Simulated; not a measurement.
# Two runs on BN

System: BN (F-43m, 2 atoms in the cell).
Method of run 1: DFT r2SCAN, scalar-relativistic, plane waves, PAW, no spin polarisation.

The structure derives from an entry of the Crystallography Open Database. Text and figures count atoms from 1; the logs count them from 0 in places.

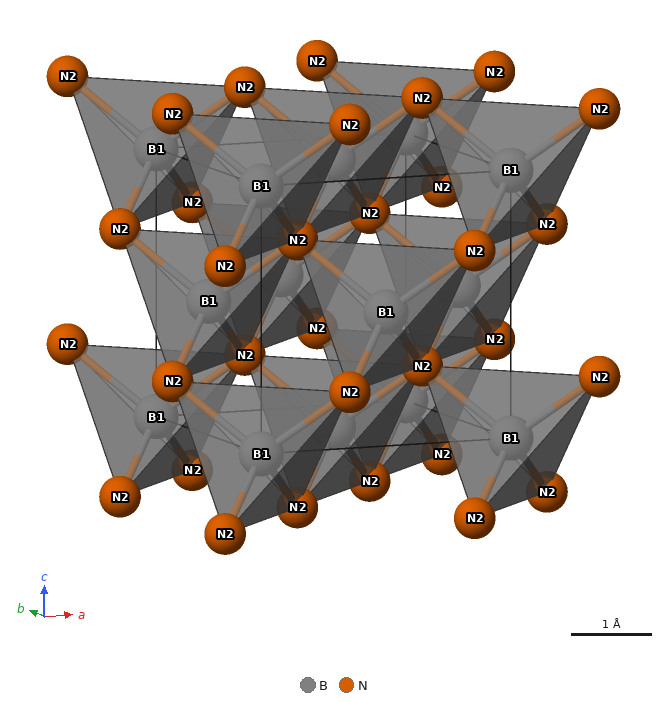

**Figure 1.** The structure (polyhedral view of the cell 4 times as large as that of the calculation, set on its symmetry axes, seen slightly off an axis; polyhedra are completed across the faces of the cell; atoms are numbered from 1 in the order of the input).

**The input, run 1**
```yaml
crystal:
  lattice:
    - [0.0, 1.6962813522, 1.6962813522]
    - [1.6962813522, 0.0, 1.6962813522]
    - [1.6962813522, 1.6962813522, 0.0]
  atoms:
    - { symbol: B, position: [0.0, 0.0, 0.0] }
    - { symbol: "N", position: [0.25, 0.25, 0.25] }
basis:
  ecutwfc: 500
kpoints:
  mp_grid: { grid: [12, 12, 12] }
  band_path:
    path:
      - [[0.0, 0.0, 0.0], [-0.5, -0.5, 0.0], [-0.375, -0.375, 0.25]]
      - [[-0.375, 0.0, 0.375], [0.0, 0.0, 0.0], [0.0, 0.0, 0.5], [-0.5, -0.25, 0.25], [-0.5, -0.5, 0.0]]
    npoints: 12
hamiltonian:
  xc: r2scan
scf:
  occupations: { method: gaussian, width: 0.02 }
  n_extra_bands: 6
output:
  forces: true
  stress: true
  eigenvalues: true
```

Launched with:
```bash
dft run input.yaml --threads 1 --pin off --max-ram 2560MiB --backend cpu --events-out ev --progress --plain --runs-dir out
```

Hardware: 1 thread of Intel Xeon (Sapphire Rapids), 192 GiB of memory available, shared host.

**Output, shortened to warnings, some set-up lines, iterations and results (run 1)**
```
Basis set: ecut = 500 eV, 259 PW (Γ), exchange–correlation on 72×72×72 points (64 copies of the dense FFT grid, shifted against one another)
Symmetry: 24 space group operations
k-points: 72 of 1728 (time reversal used)
Initial density: superposition of atomic densities (neutral atoms: chi_scale 0, normalization atom), corrected by the library's trained network
[...]
SCF iter   1: F=—  HF=-543.335646 eV  |F-HF|=—  |Δ(HF+E_count)|=         —  Δρ=1.06e-2  dr2=4.15e-3  dr2_τ=5.32e-1  ethr=1.77e-3  ⟨swp⟩=5.0  Hψ=4525  notcnv=0  defer=2
SCF iter   2: F=—  HF=-543.455407 eV  |F-HF|=—  |Δ(HF+E_count)|=   1.20e-1  Δρ=7.94e-3  dr2=2.59e-3  dr2_τ=1.30e-4  ethr=5.18e-5  ⟨swp⟩=3.0  Hψ=2181  notcnv=0  defer=103
SCF iter   3: F=—  HF=-543.456222 eV  |F-HF|=—  |Δ(HF+E_count)|=   8.15e-4  Δρ=6.23e-3  dr2=2.90e-3  dr2_τ=2.87e-4  ethr=3.24e-5  ⟨swp⟩=3.0  Hψ=1453  notcnv=0  defer=103
SCF iter   4: F=—  HF=-543.455704 eV  |F-HF|=—  |Δ(HF+E_count)|=   5.17e-4  Δρ=2.28e-3  dr2=3.67e-4  dr2_τ=1.06e-5  ethr=3.24e-5  ⟨swp⟩=2.8  Hψ=1102  notcnv=0  defer=103
SCF iter   5: F=—  HF=-543.455656 eV  |F-HF|=—  |Δ(HF+E_count)|=   4.88e-5  Δρ=3.44e-4  dr2=7.97e-6  dr2_τ=2.48e-7  ethr=4.59e-6  ⟨swp⟩=2.9  Hψ=989  notcnv=0  defer=103
SCF iter   6: F=—  HF=-543.455656 eV  |F-HF|=—  |Δ(HF+E_count)|=   6.12e-7  Δρ=6.24e-5  dr2=2.42e-7  dr2_τ=1.25e-8  ethr=9.96e-8  ⟨swp⟩=2.0  Hψ=902  notcnv=0  defer=103
SCF iter   7: F=-543.455656 eV  HF=-543.455656 eV  |F-HF|=4.15e-9  |Δ(HF+E_count)|=   9.61e-9  Δρ=2.06e-5  dr2=2.65e-8  dr2_τ=1.66e-9  ethr=1.25e-9  ⟨swp⟩=8.1  Hψ=3646  …
SCF 1 converged in 7 iterations: F = -543.455656 eV  dr2 = 2.65e-8
NSCF: frozen V_eff on 74 k-points
SCF converged after 7 iterations
Free energy (F): -543.455656 eV
Harris-Foulkes:  -543.455656 eV  (|F-HF|=4.15e-9)
Internal energy: -543.455656 eV  (E = F + TS)
E sigma→0 (E₀):  -543.455656 eV
Fermi energy:    16.943878 eV
--- Per-component energies (eV) ---
  E_band       = 40.016396
  E_kinetic    = 198.361649
  E_local      = -156.781599  (includes V_loc(G=0)·N_el)
  E_nonlocal   = 58.020369
  E_hartree    = 44.922530
  E_xc         = -95.236168
  E_vxc        = -131.946661  (∫ρ·V_xc dr)
  E_paw        = -210.811894  (= ΣΔE_a)
  E_vpaw       = -24.652558  (= ΣTr[D̂ρ^β])
  E_aug_tail   = 0.000017  (compensation charges beyond the density's cutoff)
  E_vtau       = 7.168559  (kinetic-family band-sum trace: ∫τ·v_τ [+ j·A + Jᵃ·Aᵃ] dr)
  E_ewald      = -381.882553
  E_core_change = -0.048007  (= ΣΔE_core)
  E_smearing   = -0.000000  (= −TS)
  E_closure    = -0.000000  (closes the sum)
  Σ components = -543.455656   (vs F -543.455656, Δ=0.00e0)
--- Forces (eV/Å), atoms counted from 1 ---
  atom   1  B      0.00000000    -0.00000000     0.00000000
  atom   2  N     -0.00000000    -0.00000000     0.00000000
  max |Σ_I F_I| component: 6.62e-16 eV/Å
--- Stress (GPa, compression-positive) ---
      101.955335      -0.000000      -0.000000
        0.000000     101.955335       0.000000
       -0.000000       0.000000     101.955335
  P = ⅓ Tr σ = 101.9553 GPa (1019.553 kbar)
```

For run 2 the input was changed thus:
```diff
-    - [0.0, 1.6962813522, 1.6962813522]
-    - [1.6962813522, 0.0, 1.6962813522]
-    - [1.6962813522, 1.6962813522, 0.0]
+    - [0.0, 1.7406211898, 1.7406211898]
+    - [1.7406211898, 0.0, 1.7406211898]
+    - [1.7406211898, 1.7406211898, 0.0]
```

Predict how the results change.

With the same functional and potentials, run 2 lies 185.3 meV per atom lower. The gap on the mesh goes from 5.22 to 5.14 eV. The pressure goes from 101.96 to 51.87 GPa. The volume per atom goes from 4.88 to 5.27 Å³. The cell is scaled evenly with the atoms at fixed fractional positions, so −ΔP/Δ ln V estimates the bulk modulus midway between the two volumes: about 650 GPa. The number of SCF iterations is the same. The plane waves at Γ go from 259 to 283.

**Output, shortened to warnings, some set-up lines, iterations and results (run 2)**
```
Basis set: ecut = 500 eV, 283 PW (Γ), exchange–correlation on 72×72×72 points (64 copies of the dense FFT grid, shifted against one another)
Symmetry: 24 space group operations
k-points: 72 of 1728 (time reversal used)
Initial density: superposition of atomic densities (neutral atoms: chi_scale 0, normalization atom), corrected by the library's trained network
[...]
SCF iter   1: F=—  HF=-543.718237 eV  |F-HF|=—  |Δ(HF+E_count)|=         —  Δρ=1.06e-2  dr2=6.66e-3  dr2_τ=4.36e-1  ethr=1.77e-3  ⟨swp⟩=5.0  Hψ=4498  notcnv=0  defer=6
SCF iter   2: F=—  HF=-543.826093 eV  |F-HF|=—  |Δ(HF+E_count)|=   1.08e-1  Δρ=7.15e-3  dr2=2.24e-3  dr2_τ=1.01e-4  ethr=8.33e-5  ⟨swp⟩=2.8  Hψ=2013  notcnv=0  defer=104
SCF iter   3: F=—  HF=-543.826199 eV  |F-HF|=—  |Δ(HF+E_count)|=   1.05e-4  Δρ=1.65e-3  dr2=1.83e-4  dr2_τ=2.04e-5  ethr=2.80e-5  ⟨swp⟩=2.9  Hψ=1227  notcnv=0  defer=104
SCF iter   4: F=—  HF=-543.826235 eV  |F-HF|=—  |Δ(HF+E_count)|=   3.67e-5  Δρ=2.41e-4  dr2=4.64e-6  dr2_τ=1.12e-6  ethr=2.29e-6  ⟨swp⟩=2.3  Hψ=1144  notcnv=0  defer=104
SCF iter   5: F=—  HF=-543.826235 eV  |F-HF|=—  |Δ(HF+E_count)|=   9.19e-7  Δρ=1.01e-4  dr2=6.21e-7  dr2_τ=9.52e-8  ethr=5.80e-8  ⟨swp⟩=2.5  Hψ=874  notcnv=0  defer=104
SCF iter   6: F=—  HF=-543.826235 eV  |F-HF|=—  |Δ(HF+E_count)|=   1.71e-7  Δρ=5.69e-5  dr2=2.05e-7  dr2_τ=6.87e-9  ethr=1.25e-9  ⟨swp⟩=8.1  Hψ=3667  notcnv=0
SCF iter   7: F=-543.826235 eV  HF=-543.826235 eV  |F-HF|=2.51e-9  |Δ(HF+E_count)|=   1.93e-8  Δρ=1.38e-5  dr2=1.23e-8  dr2_τ=3.70e-10  ethr=1.25e-9  ⟨swp⟩=4.5  Hψ=2363  …
SCF 1 converged in 7 iterations: F = -543.826235 eV  dr2 = 1.23e-8
NSCF: frozen V_eff on 74 k-points
SCF converged after 7 iterations
Free energy (F): -543.826235 eV
Harris-Foulkes:  -543.826235 eV  (|F-HF|=2.51e-9)
Internal energy: -543.826235 eV  (E = F + TS)
E sigma→0 (E₀):  -543.826235 eV
Fermi energy:    15.485525 eV
--- Per-component energies (eV) ---
  E_band       = 32.324808
  E_kinetic    = 193.074815
  E_local      = -164.277889  (includes V_loc(G=0)·N_el)
  E_nonlocal   = 57.022263
  E_hartree    = 46.803733
  E_xc         = -94.024030
  E_vxc        = -130.202686  (∫ρ·V_xc dr)
  E_paw        = -210.222497  (= ΣΔE_a)
  E_vpaw       = -23.992849  (= ΣTr[D̂ρ^β])
  E_aug_tail   = 0.000019  (compensation charges beyond the density's cutoff)
  E_vtau       = 7.092702  (kinetic-family band-sum trace: ∫τ·v_τ [+ j·A + Jᵃ·Aᵃ] dr)
  E_ewald      = -372.154641
  E_core_change = -0.048007  (= ΣΔE_core)
  E_smearing   = -0.000000  (= −TS)
  E_closure    = 0.000000  (closes the sum)
  Σ components = -543.826235   (vs F -543.826235, Δ=0.00e0)
--- Forces (eV/Å), atoms counted from 1 ---
  atom   1  B      0.00000000    -0.00000000    -0.00000000
  atom   2  N     -0.00000000    -0.00000000    -0.00000000
  max |Σ_I F_I| component: 7.96e-16 eV/Å
--- Stress (GPa, compression-positive) ---
       51.874215      -0.000000      -0.000000
       -0.000000      51.874215       0.000000
       -0.000000       0.000000      51.874215
  P = ⅓ Tr σ = 51.8742 GPa (518.742 kbar)
```

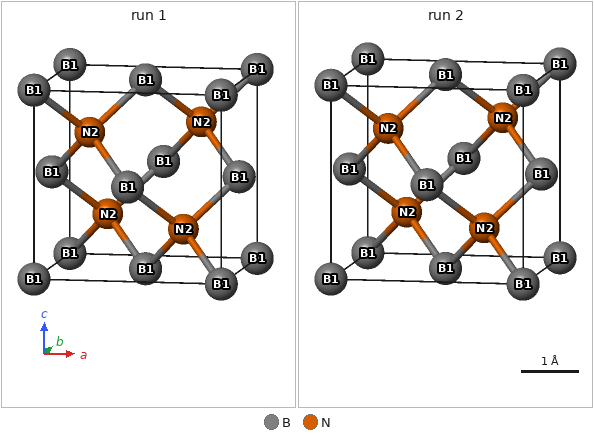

**Figure 2.** The two input geometries at one scale (ball-and-stick view of the cell 4 times as large as that of the calculation, set on its symmetry axes, seen slightly off an axis). No atom moves by more than 0.005 Å relative to the cell. Cell: a = b = c 3.393 → 3.481 Å (+2.6 %). Volume +8.0 %. Among the contacts that change: B1–N2 1.469 → 1.507 Å.

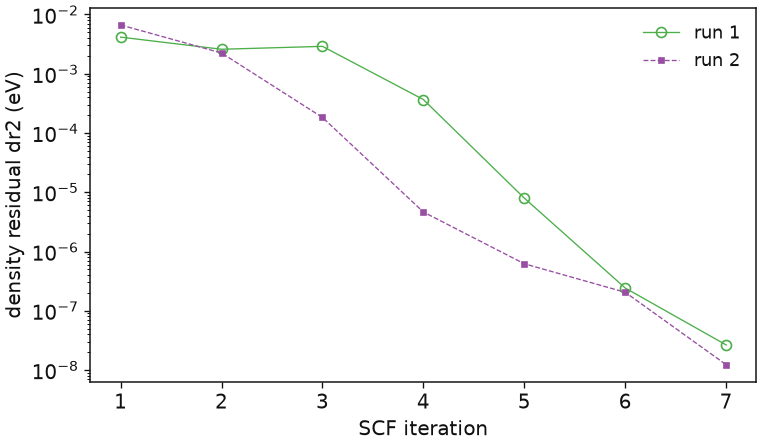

**Figure 3.** Convergence of the two runs: density residual dr2 against the SCF iteration. Run 1 takes 7 iterations in all, and run 2 takes 7.

**The two runs side by side**

| quantity | run 1 | run 2 |
| --- | --- | --- |
| outcome | converged | converged |
| free energy per atom (eV) | −271.7278 | −271.9131 |
| gap on the mesh (eV) | 5.22 | 5.14 |
| pressure (GPa) | 101.96 | 51.87 |
| volume per atom (Å³) | 4.88 | 5.27 |
| largest force (eV/Å) | 0.000 | 0.000 |
| SCF iterations | 7 | 7 |
| irreducible k-points | 72 | 72 |
| plane waves at Γ | 259 | 283 |
| wall time (shared host) | 2.4 s | 2.3 s |

For run 1: The cell is under a pressure of 102 GPa at this level, so it is not at its equilibrium volume. For run 2: The cell is under a pressure of 52 GPa at this level, so it is not at its equilibrium volume.
